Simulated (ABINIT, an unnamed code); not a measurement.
# YbP (Fm-3m): from the cell to the phonon bands, part 2 of 3

How does YbP (Fm-3m) vibrate, and is this structure a minimum?

ABINIT 10.8.3; DFT PBE, scalar-relativistic, plane waves, PseudoDojo norm-conserving, 4f in core pseudopotentials.

So far. Step 4 (Self-consistent run for the response): The cell stands at -3.6 GPa: the relaxation ran with a smoothed and higher cutoff, and the difference is a stress of the finite basis. A stress of this size shows a cutoff too low for these files. Step 5 (Linear response at Γ): The acoustic modes at Γ come out as far as 1.1 cm⁻¹ from zero, where they should vanish, a small numerical error. The relaxed cell has a = 5.551 Å (conventional setting).

### 6. Phonons on a q mesh

Linear response treats each wavevector of the 2×2×2 mesh in the unit cell; the first-order potentials are kept for the electron-phonon matrix elements.

The input, dfpt_q.abi:

```
ndtset 2

# wavevectors
qpt1 0.5 0.0 0.0
qpt2 0.5 0.5 0.0

# displacements
getwfk_filepath "gso_WFK"
getwfq_filepath "gso_WFK"
kptopt 3
nqpt 1
rfphon 1
rfatpol 1 2
rfdir 1 1 1
tolvrs 1.0d-10
prtwf 0
prtpot 1

# basis, mesh and filling
ecut 19.0
ngkpt 8 8 8
nshiftk 1
shiftk 0.0 0.0 0.0
istwfk *1
occopt 7
tsmear 0.01
nband 14
nstep 100
diemac 1000000.0
prtebands 0
prtgsr 0

# cell and atoms
acell 3*1.0 Angstrom
rprim 
    0.0 2.775619733 2.775619733
    2.775619733 0.0 2.775619733
    2.775619733 2.775619733 0.0
ntypat 2
znucl 70 15
natom 2
typat 1 2
xred 
    0.5 0.5 0.5
    0.0 0.0 0.0
pp_dirpath "./pseudo"
pseudos "Yb.upf, P.upf"
```

On the command line:

```console
> OMP_NUM_THREADS=1 mpirun -n 4 abinit dfpt_q.abi > dfpt_q.log
```

Numbers of over 12 decimals in the logs are rounded to 6 here.

dfpt_q.abo, the main output file:

```text
[banners, grids, parts of the stress and lines that vanish by symmetry left out]
- input  file    -> dfpt_q.abi
- output file    -> dfpt_q.abo
- root for input  files -> dfpt_qi
[...]
DATASET    1 : space group Fm -3 m (#225); Bravais cF (face-center cubic)
[...]
nfft =       27000          nkpt =         512
[...]
DATASET    2 : space group Fm -3 m (#225); Bravais cF (face-center cubic)
[...]
nfft =       27000          nkpt =         512
[...]
== DATASET  1 ==================================================================
[...]
cutoff_energies: {ecut:  19.0, pawecutdg:  -1.0, }
[...]
Perturbation : displacement of atom   1   along direction   1
[...]
-ETOT  1   7.513609     -1.539E+03 3.491E+00 3.064E+02
 ETOT  2   6.928740     -5.849E-01 3.060E-02 2.330E+01
 ETOT  3   6.917252     -1.149E-02 8.482E-04 1.544E+00
 ETOT  4   6.916539     -7.126E-04 3.580E-05 2.242E-01
 ETOT  5   6.916496     -4.289E-05 9.169E-07 8.139E-03
[...]
At SCF step   10       vres2   =  2.59E-11 < tolvrs=  1.00E-10 =>converged.
[...]
Perturbation : displacement of atom   1   along direction   2
[...]
-ETOT  1   3.880650     -1.376E+03 4.587E+00 3.281E+02
[...]
At SCF step    9       vres2   =  2.94E-11 < tolvrs=  1.00E-10 =>converged.
[...]
Perturbation : displacement of atom   2   along direction   1
[...]
-ETOT  1   14.222073677846     -2.196E+02 1.264E+00 4.056E+04
[...]
At SCF step   10       vres2   =  8.84E-12 < tolvrs=  1.00E-10 =>converged.
[...]
Perturbation : displacement of atom   2   along direction   2
[...]
-ETOT  1   5.439058     -1.940E+02 9.726E-01 1.878E+03
[...]
At SCF step   10       vres2   =  4.11E-13 < tolvrs=  1.00E-10 =>converged.
[...]
Phonon wavevector (reduced coordinates) :  0.50000  0.00000  0.00000
 Phonon energies in Hartree :
[...]
Phonon frequencies in cm-1    :
-  9.619601E+01  9.619601E+01  1.554556E+02  2.568515E+02  2.568515E+02
-  3.172546E+02
[...]
== DATASET  2 ==================================================================
[...]
cutoff_energies: {ecut:  19.0, pawecutdg:  -1.0, }
[...]
- 15.00000   5.00000  171031                  znucl, zion, pspdat
[...]
Perturbation : displacement of atom   1   along direction   1
[...]
-ETOT  1   6.772362     -1.482E+03 3.630E+00 7.383E+03
[...]
At SCF step   10       vres2   =  3.42E-11 < tolvrs=  1.00E-10 =>converged.
[...]
Perturbation : displacement of atom   2   along direction   1
[...]
-ETOT  1   7.391934     -2.144E+02 1.205E+00 9.782E+03
[...]
ETOT  9   4.453161     -2.734E-11 8.169E-12 3.531E-09
 ETOT 10   4.453161     -4.405E-12 4.531E-13 2.761E-11
 At SCF step   10       vres2   =  2.76E-11 < tolvrs=  1.00E-10 =>converged.
[...]
Phonon wavevector (reduced coordinates) :  0.50000  0.50000  0.00000
 Phonon energies in Hartree :
[...]
Phonon frequencies in cm-1    :
-  8.336115E+01  8.336115E+01  1.040732E+02  2.468872E+02  2.468872E+02
-  2.880233E+02
[...]
strten1     0.0000000000E+00  0.0000000000E+00  0.0000000000E+00
           strten2     0.0000000000E+00  0.0000000000E+00  0.0000000000E+00
================================================================================
```

Numbers from this step:

```yaml
lowest_mode_on_the_q_mesh_acoustic_ones_at_the_zone_centre_apart: 83.36 cm⁻¹
```

Frequencies (cm⁻¹) before the sum rule at the irreducible wavevectors but Γ, which is solved apart; negative means imaginary. Frequencies by wavevector:

```
q (fractions)  star  mode 1  mode 2  mode 3  mode 4  mode 5  mode 6
      0.5 0 0     4    96.2    96.2   155.5   256.9   256.9   317.2
    0.5 0.5 0     3   83.36   83.36   104.1   246.9   246.9     288
```

### 7. Interpolated phonon bands

anaddb transforms the dynamical matrices to force constants and back along the path; points of the mesh come back as solved, but for the sum rule and, in polar crystals, the LO-TO term at Γ; the rest is interpolation.

The input, anaddb.abi:

```
ddb_filepath "all_DDB"
output_file "anaddb.abo"
outdata_prefix "anaddb"
ifcflag 1
ngqpt 2 2 2
nqshft 1
q1shft 0.0 0.0 0.0
asr 1
chneut 0
dipdip 0
dipquad 0
quadquad 0
enunit 0
eivec 0
nph1l 62
qph1l 
    0.0 0.0 0.0 1.0
    0.05 0.0 0.05 1.0
    0.1 0.0 0.1 1.0
    0.15 0.0 0.15 1.0
    0.2 0.0 0.2 1.0
    0.25 0.0 0.25 1.0
    0.3 0.0 0.3 1.0
    0.35 0.0 0.35 1.0
    0.4 0.0 0.4 1.0
    0.45 0.0 0.45 1.0
    0.5 0.0 0.5 1.0
    0.5125 0.025 0.5125 1.0
    0.525 0.05 0.525 1.0
    0.5375 0.075 0.5375 1.0
    0.55 0.1 0.55 1.0
    0.5625 0.125 0.5625 1.0
    0.575 0.15 0.575 1.0
    0.5875 0.175 0.5875 1.0
    0.6 0.2 0.6 1.0
    0.6125 0.225 0.6125 1.0
    0.625 0.25 0.625 1.0
    0.375 0.375 0.75 1.0
    0.3375 0.3375 0.675 1.0
    0.3 0.3 0.6 1.0
    0.2625 0.2625 0.525 1.0
    0.225 0.225 0.45 1.0
    0.1875 0.1875 0.375 1.0
    0.15 0.15 0.3 1.0
    0.1125 0.1125 0.225 1.0
    0.075 0.075 0.15 1.0
    0.0375 0.0375 0.075 1.0
    0.0 0.0 0.0 1.0
    0.05 0.05 0.05 1.0
    0.1 0.1 0.1 1.0
    0.15 0.15 0.15 1.0
    0.2 0.2 0.2 1.0
    0.25 0.25 0.25 1.0
    0.3 0.3 0.3 1.0
    0.35 0.35 0.35 1.0
    0.4 0.4 0.4 1.0
    0.45 0.45 0.45 1.0
    0.5 0.5 0.5 1.0
    0.5 0.475 0.525 1.0
    0.5 0.45 0.55 1.0
    0.5 0.425 0.575 1.0
    0.5 0.4 0.6 1.0
    0.5 0.375 0.625 1.0
    0.5 0.35 0.65 1.0
    0.5 0.325 0.675 1.0
    0.5 0.3 0.7 1.0
    0.5 0.275 0.725 1.0
    0.5 0.25 0.75 1.0
    0.5 0.225 0.725 1.0
    0.5 0.2 0.7 1.0
    0.5 0.175 0.675 1.0
    0.5 0.15 0.65 1.0
    0.5 0.125 0.625 1.0
    0.5 0.1 0.6 1.0
    0.5 0.075 0.575 1.0
    0.5 0.05 0.55 1.0
    0.5 0.025 0.525 1.0
    0.5 0.0 0.5 1.0
```

The input, mrgddb.in:

```
all_DDB
merged
3
dfpt_gammao_DDB
dfpt_qo_DS1_DDB
dfpt_qo_DS2_DDB
```

On the command line:

```console
> mrgddb < mrgddb.in > mrgddb.log
> OMP_NUM_THREADS=1 anaddb anaddb.abi > anaddb.log
```

anaddb.abo, the main output file:

```text
[banners, grids, parts of the stress and lines that vanish by symmetry left out]
-outvars_anaddb: echo values of input variables ----------------------

 Flags :
[...]
Phonon wavevector (reduced coordinates) :  0.00000  0.00000  0.00000
 Phonon energies in Hartree :
[...]
Phonon frequencies in cm-1    :
-  0.000000E+00  0.000000E+00  0.000000E+00  2.360251E+02  2.360251E+02
-  2.360251E+02
[...]
Phonon wavevector (reduced coordinates) :  0.05000  0.00000  0.05000
 Phonon energies in Hartree :
[...]
Phonon frequencies in cm-1    :
-  1.941957E+01  1.941957E+01  3.116056E+01  2.372339E+02  2.372339E+02
-  2.373174E+02
[...]
Phonon wavevector (reduced coordinates) :  0.10000  0.00000  0.10000
 Phonon energies in Hartree :
[...]
Phonon frequencies in cm-1    :
-  3.739816E+01  3.739816E+01  5.956964E+01  2.404751E+02  2.404751E+02
-  2.411437E+02
[...]
Phonon wavevector (reduced coordinates) :  0.15000  0.00000  0.15000
 Phonon energies in Hartree :
[...]
Phonon frequencies in cm-1    :
-  5.279061E+01  5.279061E+01  8.285848E+01  2.447352E+02  2.447352E+02
-  2.472893E+02
[...]
Phonon wavevector (reduced coordinates) :  0.20000  0.00000  0.20000
 Phonon energies in Hartree :
[...]
Phonon frequencies in cm-1    :
-  6.492123E+01  6.492123E+01  9.949881E+01  2.487406E+02  2.487406E+02
-  2.552061E+02
  Phonon wavevector (reduced coordinates) :  0.25000  0.00000  0.25000
 Phonon energies in Hartree :
[...]
Phonon frequencies in cm-1    :
-  7.360983E+01  7.360983E+01  1.091673E+02  2.514059E+02  2.514059E+02
-  2.639109E+02
  Phonon wavevector (reduced coordinates) :  0.30000  0.00000  0.30000
 Phonon energies in Hartree :
[...]
Phonon frequencies in cm-1    :
-  7.911008E+01  7.911008E+01  1.127169E+02  2.521918E+02  2.521918E+02
-  2.722073E+02
  Phonon wavevector (reduced coordinates) :  0.35000  0.00000  0.35000
 Phonon energies in Hartree :
[...]
Phonon frequencies in cm-1    :
-  8.201744E+01  8.201744E+01  1.118194E+02  2.512587E+02  2.512587E+02
-  2.791150E+02
  Phonon wavevector (reduced coordinates) :  0.40000  0.00000  0.40000
 Phonon energies in Hartree :
[...]
Phonon frequencies in cm-1    :
-  8.314983E+01  8.314983E+01  1.086156E+02  2.493781E+02  2.493781E+02
-  2.841133E+02
  Phonon wavevector (reduced coordinates) :  0.45000  0.00000  0.45000
 Phonon energies in Hartree :
[...]
Phonon frequencies in cm-1    :
-  8.337224E+01  8.337224E+01  1.053981E+02  2.476217E+02  2.476217E+02
-  2.870740E+02
  Phonon wavevector (reduced coordinates) :  0.50000  0.00000  0.50000
 Phonon energies in Hartree :
[...]
Phonon frequencies in cm-1    :
-  8.336040E+01  8.336040E+01  1.040707E+02  2.469145E+02  2.469145E+02
-  2.880475E+02
  Phonon wavevector (reduced coordinates) :  0.51250  0.02500  0.51250
 Phonon energies in Hartree :
[...]
Phonon frequencies in cm-1    :
-  8.342443E+01  8.381981E+01  1.040972E+02  2.469373E+02  2.472153E+02
-  2.880450E+02
  Phonon wavevector (reduced coordinates) :  0.52500  0.05000  0.52500
 Phonon energies in Hartree :
[...]
Phonon frequencies in cm-1    :
-  8.361424E+01  8.516892E+01  1.041749E+02  2.470044E+02  2.481085E+02
-  2.880362E+02
  Phonon wavevector (reduced coordinates) :  0.53750  0.07500  0.53750
 Phonon energies in Hartree :
[...]
Phonon frequencies in cm-1    :
-  8.392314E+01  8.732569E+01  1.042983E+02  2.471125E+02  2.495668E+02
-  2.880169E+02
[...]
Phonon wavevector (reduced coordinates) :  0.50000  0.47500  0.52500
 Phonon energies in Hartree :
[...]
Phonon frequencies in cm-1    :
-  9.599060E+01  9.638065E+01  1.545789E+02  2.566132E+02  2.574680E+02
-  3.164710E+02
  Phonon wavevector (reduced coordinates) :  0.50000  0.45000  0.55000
 Phonon energies in Hartree :
[...]
Phonon frequencies in cm-1    :
-  9.543759E+01  9.691699E+01  1.520319E+02  2.558609E+02  2.591481E+02
-  3.141051E+02
  Phonon wavevector (reduced coordinates) :  0.50000  0.42500  0.57500
 Phonon energies in Hartree :
[...]
Phonon frequencies in cm-1    :
-  9.466745E+01  9.770591E+01  1.480081E+02  2.547563E+02  2.616908E+02
-  3.103380E+02
  Phonon wavevector (reduced coordinates) :  0.50000  0.40000  0.60000
 Phonon energies in Hartree :
[...]
Phonon frequencies in cm-1    :
-  9.389504E+01  9.861971E+01  1.427845E+02  2.535001E+02  2.647824E+02
-  3.054300E+02
  Phonon wavevector (reduced coordinates) :  0.50000  0.37500  0.62500
 Phonon energies in Hartree :
[...]
Phonon frequencies in cm-1    :
-  9.339377E+01  9.952864E+01  1.366787E+02  2.523259E+02  2.680839E+02
-  2.997369E+02
  Phonon wavevector (reduced coordinates) :  0.50000  0.35000  0.65000
 Phonon energies in Hartree :
[...]
Phonon frequencies in cm-1    :
-  9.346278E+01  1.003293E+02  1.300292E+02  2.514545E+02  2.712721E+02
-  2.937042E+02
[...]
Phonon wavevector (reduced coordinates) :  0.50000  0.02500  0.52500
 Phonon energies in Hartree :
[...]
Phonon frequencies in cm-1    :
-  8.373062E+01  8.403066E+01  1.041229E+02  2.470249E+02  2.474489E+02
-  2.880414E+02
  Phonon wavevector (reduced coordinates) :  0.50000  0.00000  0.50000
 Phonon energies in Hartree :
[...]
Phonon frequencies in cm-1    :
-  8.336040E+01  8.336040E+01  1.040707E+02  2.469145E+02  2.469145E+02
-  2.880475E+02
-
```

Read from the output:

```
lowest frequency on the path : 0 cm⁻¹
```

Anaddb. Phonon branches along the path, in cm⁻¹:

```
    point  branch 1  branch 2  branch 3  branch 4  branch 5  branch 6
        Γ         0         0         0       236       236       236
        X        83        83       104       247       247       288
        U        88       105       114       248       270       287
jump to K        88       105       114       248       270       287
        Γ         0         0         0       236       236       236
        L        96        96       156       257       257       317
        W       102       102       107       252       278       278
        X        83        83       104       247       247       288
```

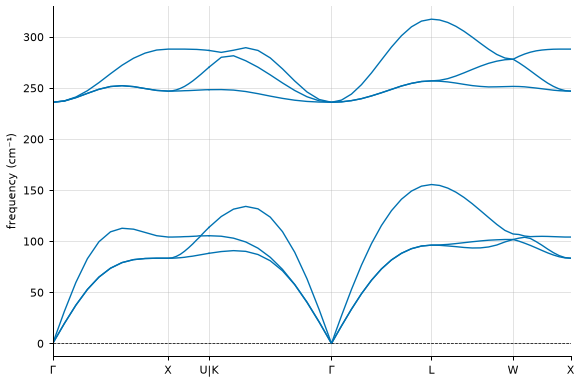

Phonon branches along the path.

All branches are real along the path.

### 8. Density of states

Sums over the zone need many more wavevectors than were solved, so the interpolation is sampled on a dense mesh.

The input, anaddb.abi:

```
ddb_filepath "all_DDB"
output_file "anaddb.abo"
outdata_prefix "anaddb"
ifcflag 1
ngqpt 2 2 2
nqshft 1
q1shft 0.0 0.0 0.0
asr 1
chneut 0
dipdip 0
dipquad 0
quadquad 0
prtdos 2
ng2qpt 14 14 14
dosdeltae 4.5563e-06
ntemper 11
temperinc 100.0
tempermin 0.0
```

On the command line:

```console
> OMP_NUM_THREADS=1 anaddb anaddb.abi > anaddb.log
```

anaddb.abo, the main output file:

```text
-outvars_anaddb: echo values of input variables ----------------------

 Flags :
     ifcflag         1
 Miscellaneous information :
         asr         1
      chneut         0
 Interatomic Force Constants Inputs :
      dipdip         0
     dipquad         0
    quadquad         0
      ifcana         0
      ifcout         0
 Description of grid 1 :
        brav         1
       ngqpt         2         2         2
      nqshft         1
      q1shft
                     0.00000000E+00  0.00000000E+00  0.00000000E+00
 Phonon DOS information :
   dosdeltae  4.55630000E-06
    dossmear  4.55633525E-06
 Description of grid 2 (Fourier interp. or BZ sampling):
      ng2qpt        14        14        14
      ngrids         4
      q2shft         0.00000000E+00  0.00000000E+00  0.00000000E+00

================================================================================

 read the DDB information and perform some checks

  ==== Info on the Cryst% object ====
 Real(R)+Recip(G) space primitive vectors, cartesian coordinates (Bohr,Bohr^-1):
 R(1)=  0.0000000  5.2451611  5.2451611  G(1)= -0.0953260  0.0953260  0.0953260
 R(2)=  5.2451611  0.0000000  5.2451611  G(2)=  0.0953260 -0.0953260  0.0953260
 R(3)=  5.2451611  5.2451611  0.0000000  G(3)=  0.0953260  0.0953260 -0.0953260
 Unit cell volume ucvol=  2.8860676E+02 bohr^3
 Angles (23,13,12)=  6.00000000E+01  6.00000000E+01  6.00000000E+01 degrees
 Time-reversal symmetry is present
 Reduced atomic positions [iatom, xred, symbol]:
    1)    0.5000000  0.5000000  0.5000000  Yb
    2)    0.0000000  0.0000000  0.0000000   P

 DDB file with 3 blocks has been read.

================================================================================

 Calculation of the interatomic forces

       Homogeneous q point set in the B.Z.
 Grid q points  :        8
  1)   0.00000000E+00  0.00000000E+00  0.00000000E+00
  2)   5.00000000E-01  0.00000000E+00  0.00000000E+00
  3)   0.00000000E+00  5.00000000E-01  0.00000000E+00
  4)   5.00000000E-01  5.00000000E-01  0.00000000E+00
  5)   0.00000000E+00  0.00000000E+00  5.00000000E-01
  6)   5.00000000E-01  0.00000000E+00  5.00000000E-01
  7)   0.00000000E+00  5.00000000E-01  5.00000000E-01
  8)   5.00000000E-01  5.00000000E-01  5.00000000E-01

 The interatomic forces have been obtained

================================================================================

 Calculation of phonon density of states

 Average speed of sound partial sums:     0.1632565640E-02 (at units)
-                                   =           3.5715 [km/s]

 Debye frequency from partial sums:     0.9629095146E-03 (Ha)
-                                 =     0.6335640250E+01 (THz)
-Debye temperature from partial sums:     0.3040627759E+03 (K)

 Average speed of sound:     0.1933778443E-02 (at units)
-                      =           4.2305 [km/s]

 Debye frequency from DOS:     0.1140568940E-02 (Ha)
-                        =     0.7504583115E+01 (THz)
-Debye temperature from DOS:     0.3601631853E+03 (K)

-
```

This step gave:

| Quantity | Value |
| --- | --- |
| share of modes beyond 3i cm⁻¹ on the dense interpolated mesh | 0 |
| zero-point energy per atom | 33.98 meV |
| heat capacity at 300 K | 23.14 J/(mol atoms K) |
| vibrational entropy at 300 K | 32.38 J/(mol atoms K) |

The phonon density of states has structure finer than the step of the table below, so its rows give means over 25 cm⁻¹, whole bins alone (the curve runs from -30 to 346 cm⁻¹). Peaks (cm⁻¹: height): 92.0: 0.143, 250.0: 0.191, 288.0: 0.0831.

Tetrahedra. The phonon density of states by wavenumber; means over each step:

```
wavenumber (cm⁻¹)  phonon density of states (1/cm⁻¹/cell)
                0                                  8.0e-6
               25                                  5.1e-4
               50                                 0.00339
               75                                  0.0222
              100                                  0.0619
              125                                  0.0256
              150                                 0.00643
              175                                       0
              200                                       0
              225                                  2.1e-4
              250                                  0.0621
              275                                  0.0351
              300                                  0.0216
              325                                  5.3e-4
```

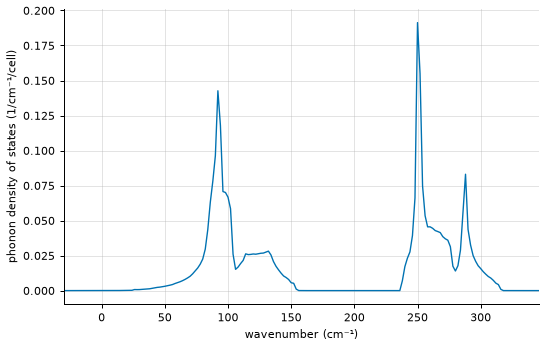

Phonon density of states, plotted against wavenumber.

Harmonic thermodynamic functions per atom, summed over the density of states scaled to three modes an atom; melting is ignored. Thermodynamic functions:

```
T (K)  F_vib (meV/atom)  S (J/mol-atom/K)  C_V (J/mol-atom/K)
    0             33.98                 0                   0
   50             33.51             3.278               6.993
  100             29.91             10.69               14.68
  200              11.9             23.35                21.2
  300            -17.24             32.38               23.14
  400            -54.46             39.16               23.89
  500            -97.93             44.53               24.26
  600            -146.4             48.98               24.47
  700            -199.2             52.76               24.59
  800            -255.6             56.05               24.67
  900            -315.3             58.96               24.73
 1000            -377.8             61.57               24.77
```

At 300 K the heat capacity has reached 93 % of the Dulong-Petit value.

[end of part 2 of 3]

[Host names and launcher messages were left out of these logs when they were recorded.]

[Logs are printed without paths, hosts, clocks, repeated set-up lines and the standing remarks that a program may print on its own settings, such as how far it seeks lower states.]

[Hosts, paths, dates, database ids (printed as entryN), source tags and the programs' standing remarks are cut or masked in the printed files.]
